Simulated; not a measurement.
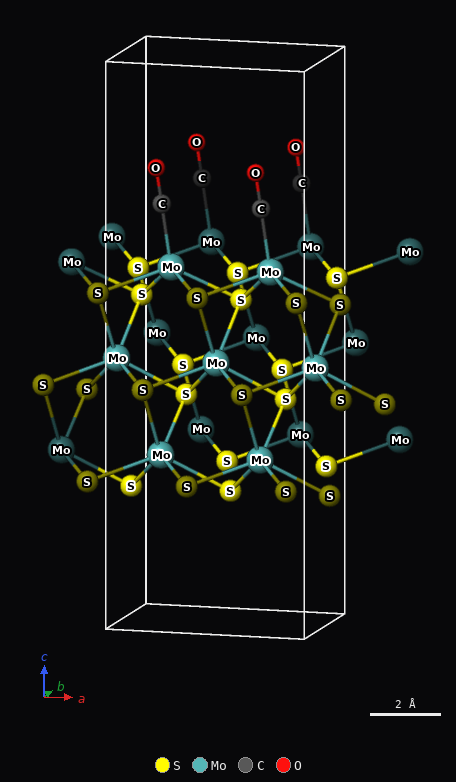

Fig. 1: The structure as given in the input (ball-and-stick view of the 2 × 1 repeat of the cell, with the vacuum cut short, seen slightly off an axis; neighbours outside the cell are drawn fainter). An atom can appear more than once, as a periodic image.

## Mo₃CS₆O: single-point calculation

The run: single-point calculation of Mo₃CS₆O (slab, 11 atoms in the cell). Method and program: DFT, PBEsol, plane waves, PAW, Ueff = 4 eV on Mo d, no spin polarisation.

The structure derives from an entry of the Crystallography Open Database. Figures and captions count atoms from 1; the log counts them from 0 in places.

Input file:
```yaml
crystal:
  lattice:
    - [3.1431208285, 0.0, 0.0]
    - [-1.5715604142, 6.3484651024, 0.0]
    - [0.0, 0.0, 26.6589153959]
  atoms:
    - { symbol: S, position: [0.1419093188, 0.2838186376, 0.3188426789] }
    - { symbol: S, position: [0.8989910965, 0.797982193, 0.3355497242] }
    - { symbol: Mo, position: [0.5306428733, 0.0612857467, 0.3608833958] }
    - { symbol: S, position: [0.6725497373, 0.3450994746, 0.4198999686] }
    - { symbol: S, position: [0.429631515, 0.85926303, 0.436607014] }
    - { symbol: Mo, position: [0.0615616287, 0.1230896765, 0.4622761615] }
    - { symbol: S, position: [0.2006503514, 0.4016775628, 0.5244673075] }
    - { symbol: S, position: [0.9573716489, 0.9151619887, 0.5380329738] }
    - { symbol: Mo, position: [0.5876163864, 0.1756762082, 0.5628957995] }
    - { symbol: C, position: [0.5365021769, 0.0735277953, 0.6343383162] }
    - { symbol: O, position: [0.5060654449, 0.0126392609, 0.6750787077] }
basis:
  ecutwfc: 420
kpoints:
  mp_grid: { grid: [14, 6, 1] }
hamiltonian:
  xc: pbesol
  hubbard: { sites: [{ species: Mo, l: d, u_eff: 4.0 }], double_counting: amf }
scf:
  occupations: { method: gaussian, width: 0.05 }
output:
  forces: true
  eigenvalues: true
efield:
  axis: 3
  dipole_correction: true
  ramp_width: 0.04
```

Machine: 2 threads of Intel Xeon (Granite Rapids), 192 GiB of memory available, shared host.

Launched with:
```bash
dft run input.yaml --threads 2 --pin off --max-ram 5120MiB --backend cpu --events-out ev --progress --plain --runs-dir out
```

The program's output:
```
S: projections on atomic orbitals take those of the free atom [Ne] 3s2 3p4, of charge +0.00 (hamiltonian.pseudopotentials.projection_atoms); the dataset's partial waves leave at most 1.6e-7 of an orbital's norm unspanned inside its sphere
Mo: projections on atomic orbitals take those of the free atom [Ar 3d10] 4s2 4p6 4d5 5s1, of charge +0.00 (hamiltonian.pseudopotentials.projection_atoms); the dataset's partial waves leave at most 6.0e-6 of an orbital's norm unspanned inside its sphere
C: projections on atomic orbitals take those of the free atom [He] 2s2 2p2, of charge +0.00 (hamiltonian.pseudopotentials.projection_atoms); the dataset's partial waves leave at most 3.7e-9 of an orbital's norm unspanned inside its sphere
O: projections on atomic orbitals take those of the free atom [He] 2s2 2p4, of charge +0.00 (hamiltonian.pseudopotentials.projection_atoms); the dataset's partial waves leave at most 1.9e-8 of an orbital's norm unspanned inside its sphere
Engine: dft, x86_64-unknown-linux-gnu
Pseudopotentials: kind: paw
Pseudopotential: S, paw, valence charge 6, recommended cutoff 420 eV (normal), S.paw
Pseudopotential: Mo, paw, valence charge 14, recommended cutoff 420 eV (normal), Mo.paw
Pseudopotential: C, paw, valence charge 4, recommended cutoff 420 eV (normal), C.paw
Pseudopotential: O, paw, valence charge 6, recommended cutoff 420 eV (normal), O.paw
Functional definition: PBEsol
  exchange = pbesol_x
  correlation = pbesol_c
Crystal: 11 atoms, lattice volume = 531.952 Å³
Basis set: ecut = 420 eV, 10377 PW (Γ), exchange–correlation on 48×90×360 points (8 copies of the dense FFT grid, shifted against one another)
Bands: 55, of which v1, the nominal top of the filled ones, is band 44 counted from 1 (43 counted from 0)
Symmetry: 1 space group operations
Space group: P1 (ITA 1), of the structure as read, at distance tolerance 8.1e-5 Å
k-points: 44 of 84 (time reversal used)
Non-local potential: S, projectors of the file, l = 0: 2, l = 1: 2, l = 2: 2
Non-local potential: Mo, projectors of the file, l = 0: 3, l = 1: 2, l = 2: 2, l = 3: 1
Non-local potential: C, projectors of the file, l = 0: 2, l = 1: 2, l = 2: 1
Non-local potential: O, projectors of the file, l = 0: 2, l = 1: 2, l = 2: 1
PAW form: soft (Blöchl's): semilocal exchange-correlation on the pseudo side does not see the compensation charge
PAW frozen core: S, regenerated for the run's functional, and the local potential with it (the file was generated under x = pbe(κ = 0.804, μ = 0.2195149727645171), c = pbe(β = 0.06672455060314922))
PAW frozen core: Mo, regenerated for the run's functional, and the local potential with it (the file was generated under x = pbe(κ = 0.804, μ = 0.2195149727645171), c = pbe(β = 0.06672455060314922))
PAW frozen core: C, regenerated for the run's functional, and the local potential with it (the file was generated under x = pbe(κ = 0.804, μ = 0.2195149727645171), c = pbe(β = 0.06672455060314922))
PAW frozen core: O, regenerated for the run's functional, and the local potential with it (the file was generated under x = pbe(κ = 0.804, μ = 0.2195149727645171), c = pbe(β = 0.06672455060314922))
PAW one-centre angular grid: S, 110 points (default); XC on 64 Gauss nodes
PAW one-centre angular grid: Mo, 590 points (default); XC on 64 Gauss nodes
PAW one-centre angular grid: C, 110 points (default); XC on 64 Gauss nodes
PAW one-centre angular grid: O, 110 points (default); XC on 64 Gauss nodes
Initial density: superposition of atomic densities (neutral atoms: chi_scale 0, normalization atom)
Initial wavefunctions: pseudopotential atomic-orbital guess
Functional: x = pbesol(κ = 0.804, μ = 0.12345679012345678), c = pbesol(β = 0.046)
SCF iter   1: F=—  HF=-20819.417896 eV  |F-HF|=—  |Δ(HF+E_count)|=         —  Δρ=5.91e-2  dr2=3.25e1  ethr=3.10e-3  p=0.000 e·Å  D=3.08e-6 V/Å  ΔV_dip=-0.00 eV  dr2_dipole=1.16e0  V_vac-E_F(+/−)=6.17/6.17 eV  ⟨swp⟩=7.8  Hψ=11129  notcnv=0  defer=6
efield: sawtooth ramp at fractional position 0.9770 (placed from the atoms, in the widest stretch of the axis that holds none; the zero of the levels goes with the place), width 0.0400; the density the first Hamiltonian is built on has a dipole p = 0.000 e·Å; the dipole correction subtracts the counter field D = 3.08e-6 V/Å, which shifts the + side's vacuum level by -0.00 eV against the − side's; the planar-averaged density in the ramp window peaks in size at 2.4e-6 e/Å³
preconditioner: auto → Resta (q_TF=auto, 2.021 Å⁻¹)  ε∞=3.2  [insulator: Δε(μ)=0.402 eV  Ē_g=8.561 eV  σ=0.050 eV  W_gap=1.00  n_scr=52 (ndim 8)  ℏωp=12.7 eV  f_vac=0.588  D(μ)=0.00/eV (n_scr^D=0)  ε∞_Penn≈3.2  vacuum switching on, ρ_ref=5.3e-3 e/Å³]
SCF iter   2: F=—  HF=-20825.467223 eV  |F-HF|=—  |Δ(HF+E_count)|=    6.05e0  Δρ=7.54e-2  dr2=3.50e2  ethr=3.10e-3  p=0.347 e·Å  D=1.18e-1 V/Å  ΔV_dip=-3.15 eV  dr2_dipole=1.02e2  V_vac-E_F(+/−)=5.68/8.82 eV  ⟨swp⟩=4.0  Hψ=6475  notcnv=0  defer=193  recentre
preconditioner: auto → LDOS  [insulator: Δε(μ)=0.058 eV  Ē_g=7.628 eV  σ=0.050 eV  W_gap=0.59  n_scr=52 (ndim 8)  ℏωp=12.7 eV  f_vac=0.590  D(μ)=4.32/eV (n_scr^D=20)  ε∞_Penn≈3.8  β→1.0]
SCF iter   3: F=—  HF=-20816.186570 eV  |F-HF|=—  |Δ(HF+E_count)|=    9.28e0  Δρ=3.73e-2  dr2=1.90e1  ethr=3.10e-3  p=-0.098 e·Å  D=-3.34e-2 V/Å  ΔV_dip=0.89 eV  dr2_dipole=3.94e0  V_vac-E_F(+/−)=6.73/5.84 eV  ⟨swp⟩=4.1  Hψ=5770  notcnv=0  defer=172
SCF iter   4: F=—  HF=-20814.553125 eV  |F-HF|=—  |Δ(HF+E_count)|=    1.63e0  Δρ=1.76e-2  dr2=1.30e1  ethr=3.10e-3  p=-0.068 e·Å  D=-2.31e-2 V/Å  ΔV_dip=0.62 eV  dr2_dipole=3.41e0  V_vac-E_F(+/−)=5.98/5.36 eV  ⟨swp⟩=3.0  Hψ=5070  notcnv=0  defer=259
SCF iter   5: F=—  HF=-20813.847021 eV  |F-HF|=—  |Δ(HF+E_count)|=   7.06e-1  Δρ=1.07e-2  dr2=4.91e0  ethr=3.10e-3  p=0.026 e·Å  D=8.90e-3 V/Å  ΔV_dip=-0.24 eV  dr2_dipole=1.77e0  V_vac-E_F(+/−)=5.66/5.90 eV  ⟨swp⟩=3.0  Hψ=3806  notcnv=0  defer=213
SCF iter   6: F=—  HF=-20813.630916 eV  |F-HF|=—  |Δ(HF+E_count)|=   2.16e-1  Δρ=4.83e-3  dr2=2.89e-1  ethr=3.10e-3  p=0.123 e·Å  D=4.19e-2 V/Å  ΔV_dip=-1.12 eV  dr2_dipole=6.55e-2  V_vac-E_F(+/−)=5.11/6.22 eV  ⟨swp⟩=3.1  Hψ=2731  notcnv=0  defer=208
SCF iter   7: F=—  HF=-20813.629132 eV  |F-HF|=—  |Δ(HF+E_count)|=   1.78e-3  Δρ=3.63e-3  dr2=3.21e-1  ethr=3.29e-4  p=0.124 e·Å  D=4.22e-2 V/Å  ΔV_dip=-1.13 eV  dr2_dipole=1.07e-1  V_vac-E_F(+/−)=5.10/6.23 eV  ⟨swp⟩=3.5  Hψ=3253  notcnv=0  defer=150
SCF iter   8: F=—  HF=-20813.663148 eV  |F-HF|=—  |Δ(HF+E_count)|=   3.40e-2  Δρ=4.57e-3  dr2=1.39e0  ethr=3.29e-4  p=0.081 e·Å  D=2.76e-2 V/Å  ΔV_dip=-0.74 eV  dr2_dipole=5.35e-1  V_vac-E_F(+/−)=5.37/6.11 eV  ⟨swp⟩=3.7  Hψ=3003  notcnv=0  defer=150  recentre
SCF iter   9: F=—  HF=-20813.626733 eV  |F-HF|=—  |Δ(HF+E_count)|=   3.64e-2  Δρ=1.27e-3  dr2=8.38e-2  ethr=3.29e-4  p=0.113 e·Å  D=3.85e-2 V/Å  ΔV_dip=-1.03 eV  dr2_dipole=2.93e-2  V_vac-E_F(+/−)=5.19/6.22 eV  ⟨swp⟩=2.0  Hψ=2978  notcnv=0  defer=152
SCF iter  10: F=—  HF=-20813.627331 eV  |F-HF|=—  |Δ(HF+E_count)|=   5.98e-4  Δρ=1.32e-3  dr2=2.12e-2  ethr=9.53e-5  p=0.119 e·Å  D=4.04e-2 V/Å  ΔV_dip=-1.08 eV  dr2_dipole=3.09e-3  V_vac-E_F(+/−)=5.17/6.25 eV  ⟨swp⟩=2.1  Hψ=2728  notcnv=0  defer=152
SCF iter  11: F=—  HF=-20813.626248 eV  |F-HF|=—  |Δ(HF+E_count)|=   1.08e-3  Δρ=8.27e-4  dr2=2.70e-2  ethr=2.41e-5  p=0.122 e·Å  D=4.15e-2 V/Å  ΔV_dip=-1.11 eV  dr2_dipole=8.48e-3  V_vac-E_F(+/−)=5.15/6.26 eV  ⟨swp⟩=2.0  Hψ=2934  notcnv=0  defer=152
SCF iter  12: F=—  HF=-20813.625619 eV  |F-HF|=—  |Δ(HF+E_count)|=   6.29e-4  Δρ=2.93e-4  dr2=2.21e-3  ethr=2.41e-5  p=0.120 e·Å  D=4.07e-2 V/Å  ΔV_dip=-1.08 eV  dr2_dipole=7.90e-4  V_vac-E_F(+/−)=5.16/6.24 eV  ⟨swp⟩=1.0  Hψ=2266  notcnv=0  defer=152
SCF iter  13: F=—  HF=-20813.625621 eV  |F-HF|=—  |Δ(HF+E_count)|=   2.18e-6  Δρ=1.34e-4  dr2=4.75e-4  ethr=2.51e-6  p=0.121 e·Å  D=4.10e-2 V/Å  ΔV_dip=-1.09 eV  dr2_dipole=1.39e-4  V_vac-E_F(+/−)=5.15/6.24 eV  ⟨swp⟩=2.0  Hψ=2987  notcnv=0  defer=152
SCF iter  14: F=—  HF=-20813.625638 eV  |F-HF|=—  |Δ(HF+E_count)|=   1.69e-5  Δρ=6.27e-5  dr2=7.65e-5  ethr=5.40e-7  p=0.121 e·Å  D=4.11e-2 V/Å  ΔV_dip=-1.10 eV  dr2_dipole=2.33e-5  V_vac-E_F(+/−)=5.15/6.25 eV  ⟨swp⟩=1.2  Hψ=2358  notcnv=0  defer=152
SCF iter  15: F=—  HF=-20813.625631 eV  |F-HF|=—  |Δ(HF+E_count)|=   6.90e-6  Δρ=3.92e-5  dr2=2.81e-5  ethr=8.69e-8  p=0.121 e·Å  D=4.12e-2 V/Å  ΔV_dip=-1.10 eV  dr2_dipole=6.35e-6  V_vac-E_F(+/−)=5.15/6.25 eV  ⟨swp⟩=1.1  Hψ=2465  notcnv=0  defer=154
SCF iter  16: F=—  HF=-20813.625632 eV  |F-HF|=—  |Δ(HF+E_count)|=   1.25e-6  Δρ=2.53e-5  dr2=8.48e-6  ethr=3.19e-8  p=0.121 e·Å  D=4.11e-2 V/Å  ΔV_dip=-1.10 eV  dr2_dipole=2.20e-6  V_vac-E_F(+/−)=5.15/6.25 eV  ⟨swp⟩=1.8  Hψ=2366  notcnv=0  defer=154
SCF iter  17: F=—  HF=-20813.625634 eV  |F-HF|=—  |Δ(HF+E_count)|=   1.82e-6  Δρ=1.12e-5  dr2=4.69e-7  ethr=9.64e-9  p=0.121 e·Å  D=4.11e-2 V/Å  ΔV_dip=-1.10 eV  dr2_dipole=7.64e-9  V_vac-E_F(+/−)=5.15/6.25 eV  ⟨swp⟩=1.5  Hψ=2313  notcnv=0  defer=154
SCF iter  18: F=—  HF=-20813.625635 eV  |F-HF|=—  |Δ(HF+E_count)|=   1.27e-6  Δρ=5.12e-6  dr2=1.85e-7  ethr=5.33e-10  p=0.121 e·Å  D=4.11e-2 V/Å  ΔV_dip=-1.10 eV  dr2_dipole=2.79e-8  V_vac-E_F(+/−)=5.15/6.25 eV  ⟨swp⟩=2.1  Hψ=3825  notcnv=0  defer=154
SCF iter  19: F=-20813.625636 eV  HF=-20813.625636 eV  |F-HF|=1.79e-7  |Δ(HF+E_count)|=   2.45e-7  Δρ=3.01e-6  dr2=6.34e-8  ethr=1.14e-10  p=0.121 e·Å  D=4.11e-2 V/Å  ΔV_dip=-1.10 eV  dr2_dipole=3.01e-9  V_vac-E_F(+/−)=5.15/6.25 eV  ⟨swp⟩=15.1  Hψ=10760  notcnv=0
SCF 1 converged in 19 iterations: F = -20813.625636 eV  dr2 = 6.34e-8
  greatest PAW one-centre occupation: 0.999 electrons in one spin orbital (limit 2), on the Mo atom at site 8 (counted from 0), in its partial waves of l = 0
```

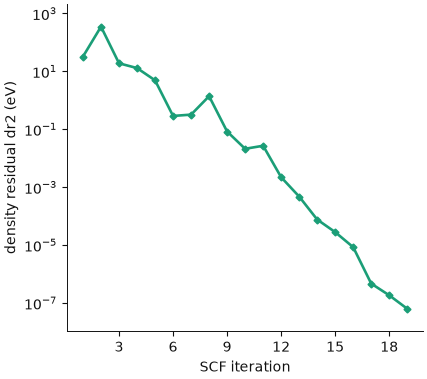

Fig. 2: Convergence of the self-consistent field: density residual dr2 against the SCF iteration. The residual falls unevenly and jumps up by a factor of two or more 2 times on the way down.

```
SCF converged after 19 iterations
Free energy (F): -20813.625636 eV
Harris-Foulkes:  -20813.625636 eV  (|F-HF|=1.79e-7)
Internal energy: -20813.619221 eV  (E = F + TS)
E sigma→0 (E₀):  -20813.622428 eV
Entropy (-TS):   -0.006415 eV (-0.583 meV/atom)
Fermi energy:    -0.300719 eV
Dipole field:    D = 0.041081 V/Å  (p = 0.120768 e·Å, saw-weighted, corrected)
Work function:   Φ+ = 5.1507 eV   Φ− = 6.2459 eV
Levels:          The Fermi level and band energies are counted from a zero that moves with the ramp; work functions are not
--- Per-component energies (eV) ---
  E_band       = -1419.742779
  E_kinetic    = 2218.142218
  E_local      = -70622.078358  (includes V_loc(G=0)·N_el)
  E_nonlocal   = 682.735473
  E_hartree    = 34080.261709
  E_xc         = -1238.669678
  E_vxc        = -1354.396886  (∫ρ·V_xc dr)
  E_hubbard    = -0.419268  (on-site DFT+U / exact-exchange correction)
  E_vhub       = -0.838554  (the Hubbard potential's part of the band-sum identity)
  E_paw        = -13183.100178  (= ΣΔE_a)
  E_vpaw       = -506.340231  (= ΣTr[D̂ρ^β])
  E_aug_tail   = 0.002546  (compensation charges beyond the density's cutoff)
  E_efield     = 0.002481  (sawtooth field / dipole correction)
  E_vefield    = 2.523366  (∫n·V_field dr)
  E_ewald      = 27248.447852
  E_core_change = 1.055982  (= ΣΔE_core)
  E_smearing   = -0.006415  (= −TS)
  E_closure    = -0.000000  (closes the sum)
  Σ components = -20813.625636   (vs F -20813.625636, Δ=0.00e0)
DFT+U double counting: amf (around mean field; hamiltonian.hubbard.double_counting)
--- Forces (eV/Å), atoms counted from 1 ---
  atom   1  S     -0.00033589    -0.54780489     0.12787442
  atom   2  S      0.00043078     0.51302858    -0.13485176
  atom   3  Mo     0.00011777     0.02543778    -0.01612635
  atom   4  S     -0.00029187    -0.08087028    -0.07823899
  atom   5  S      0.00113231     0.04973986     0.05569824
  atom   6  Mo    -0.00335184     0.03351612    -0.03878273
  atom   7  S     -0.00060289     0.07819248    -0.01787388
  atom   8  S      0.00068938    -0.16966226     0.04336009
  atom   9  Mo     0.00234240     0.21284177     0.00126692
  atom  10  C     -0.00003161    -0.21253027     0.17835046
  atom  11  O     -0.00009839     0.09817333    -0.12064118
  max |Σ_I F_I| component: 6.22e-5 eV/Å
--- Band table (eV; the first three rows and the last of 44) ---
  k-point 0: bands = ["-61.5409", "-61.5002", "-61.4586", "-35.8632", "-35.7667", "-35.7256", "-35.6679", "-35.6204", "-35.5925", "-35.5474", "-35.5188", "-35.2789", "-24.2503", "-14.8215", "-13.9625", "-13.4256", "-13.0268", "-12.7403", "-11.8738", "-9.8062", "-7.2723", "-7.1207", "-6.6546", "-6.4384", "-6.2434", "-5.6495", "-5.1820", "-5.0047", "-4.3439", "-3.7747", "-3.6739", "-3.2772", "-3.1143", "-3.0876", "-2.4574", "-2.2959", "-2.1839", "-2.1554", "-1.6341", "-1.5801", "-1.2584", "-1.2327", "-1.2127", "-0.5407", "-0.1103", "0.6022", "1.4815", "1.6411", "1.7489", "2.1700", "2.3182", "2.4257", "2.5569", "2.7032", "3.1565"]
  k-point 1: bands = ["-61.5409", "-61.5002", "-61.4586", "-35.8632", "-35.7667", "-35.7256", "-35.6679", "-35.6204", "-35.5925", "-35.5474", "-35.5188", "-35.2789", "-24.2503", "-14.7818", "-13.9318", "-13.4889", "-13.0685", "-12.7125", "-11.9235", "-9.8053", "-7.2710", "-7.0908", "-6.5470", "-6.4384", "-6.1785", "-5.5737", "-5.1218", "-5.0268", "-4.3123", "-3.7699", "-3.7625", "-3.2811", "-3.0872", "-3.0793", "-2.5357", "-2.4676", "-2.3580", "-2.2897", "-1.6856", "-1.4702", "-1.4475", "-1.2336", "-0.9782", "-0.4839", "-0.1845", "0.5783", "1.5678", "1.7175", "1.7490", "2.1856", "2.2856", "2.4115", "2.5838", "2.6794", "3.1573"]
  k-point 2: bands = ["-61.5410", "-61.5002", "-61.4586", "-35.8632", "-35.7667", "-35.7256", "-35.6680", "-35.6204", "-35.5925", "-35.5474", "-35.5188", "-35.2789", "-24.2503", "-14.6891", "-13.8689", "-13.6156", "-13.1666", "-12.6430", "-12.0339", "-9.8036", "-7.2712", "-7.0537", "-6.4386", "-6.2973", "-6.0052", "-5.3891", "-5.1707", "-4.8765", "-4.2445", "-4.0204", "-3.7372", "-3.2888", "-3.1307", "-3.0629", "-3.0331", "-2.6300", "-2.4887", "-2.2772", "-2.0265", "-1.3884", "-1.3614", "-1.2756", "-0.8171", "-0.4474", "-0.2737", "0.5328", "1.6615", "1.7761", "1.9483", "2.1703", "2.2249", "2.3962", "2.6328", "2.6437", "2.9092"]
  k-point 43: bands = ["-61.5136", "-61.4798", "-61.4397", "-35.9157", "-35.8827", "-35.7179", "-35.6913", "-35.6678", "-35.6320", "-35.6121", "-35.5909", "-35.5314", "-24.1374", "-13.2789", "-13.0354", "-12.9625", "-12.7679", "-11.7608", "-11.6930", "-9.5010", "-7.7489", "-7.1027", "-6.9514", "-6.3174", "-6.0554", "-5.7293", "-5.3815", "-5.2359", "-5.2126", "-4.6678", "-4.5567", "-4.4670", "-3.9710", "-3.8362", "-3.1877", "-2.9349", "-2.7863", "-2.7202", "-2.4686", "-1.8805", "-1.6991", "-1.2315", "-0.6888", "-0.3574", "0.0094", "0.3392", "1.4789", "1.5918", "1.7720", "2.0949", "2.4714", "2.4801", "2.9785", "3.0964", "3.3740"]
Occupation matrices written to [file]
```

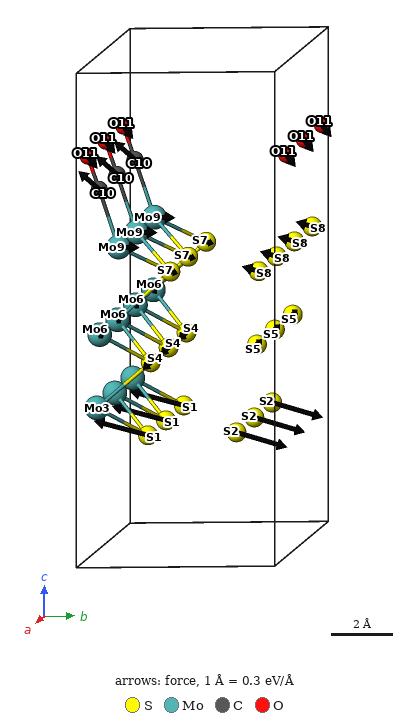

Fig. 3: Forces on the atoms as black arrows (ball-and-stick view of the 3 × 1 repeat of the cell, with the vacuum cut short, seen slightly off an axis; atoms are numbered from 1 in the order of the input); the smallest are left out. The largest act on S1 (0.56 eV/Å); S2 (0.53 eV/Å); C10 (0.28 eV/Å); Mo9 (0.21 eV/Å), among others. The geometry is not a stationary point of this energy.

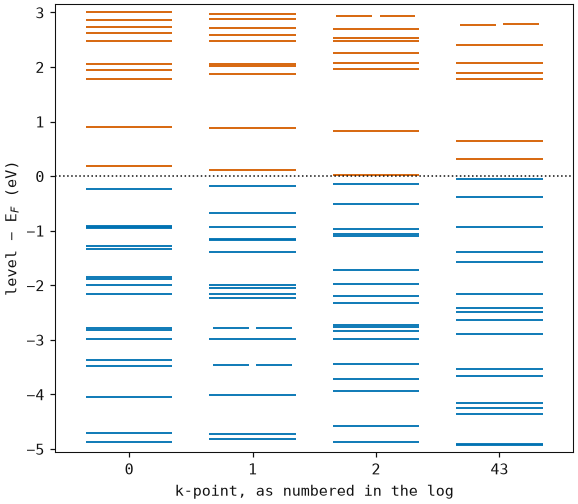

Fig. 4: Kohn–Sham levels near the Fermi level (dotted) at the few k-points that the log prints; levels within 0.02 eV of each other stand side by side. The system is metallic on the full mesh.

Summary:

- outcome: converged
- electrons treated: 88
- free energy: −20813.6256 eV
- Fermi energy: −0.301 eV
- gap on the k-point mesh: none (metallic)
- largest force (length of the vector): 0.563 eV/Å
- wall time: 54 s (CPU time 1.8 min)
- peak memory: 1.9 GiB

Remarks:

Settings chosen away from the usual ones: hamiltonian.hubbard set to {"sites": [{"species": "Mo", "l": "d", "u_eff": 4.0}], "double_counting": "amf"}; kpoints.mp_grid.grid set to [14, 6, 1] (from [9, 4, 1]).
